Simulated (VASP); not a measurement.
# The band structure of PbS, by element

Galena (PbS) (space group Fm3̄m, No. 225); a = 5.845 Å. Computed with LDA in VASP (7 × 7 × 7 k-points). The size of the dots shows how much of each state lies on each element, as shares of the weight projected on atoms.

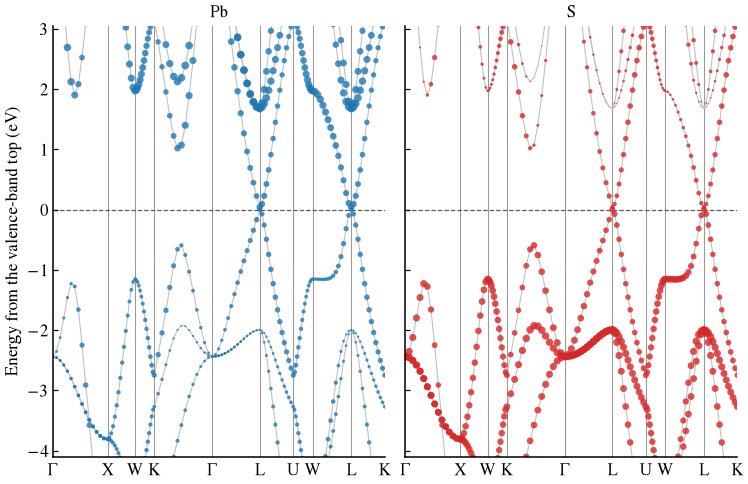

At the valence-band top, at L, 60 % of the weight lies on S and 40 % on Pb. At the conduction-band bottom, at L, 70 % of the weight lies on Pb and 30 % on S. Both band edges lie at L on this path. The smallest gap on the path, 0.04 eV, is a vertical one to within 0.01 eV. Spin–orbit coupling is left out; with Pb in the crystal it would split and shift some of these bands, gaps included.

Run time: 39 s on 2 MPI ranks of AMD EPYC 7R43 (Zen 3), shared host (VASP, SCF and bands, LDA, PbS, 2 atoms, k-mesh 7×7×7, cutoff 400 eV).
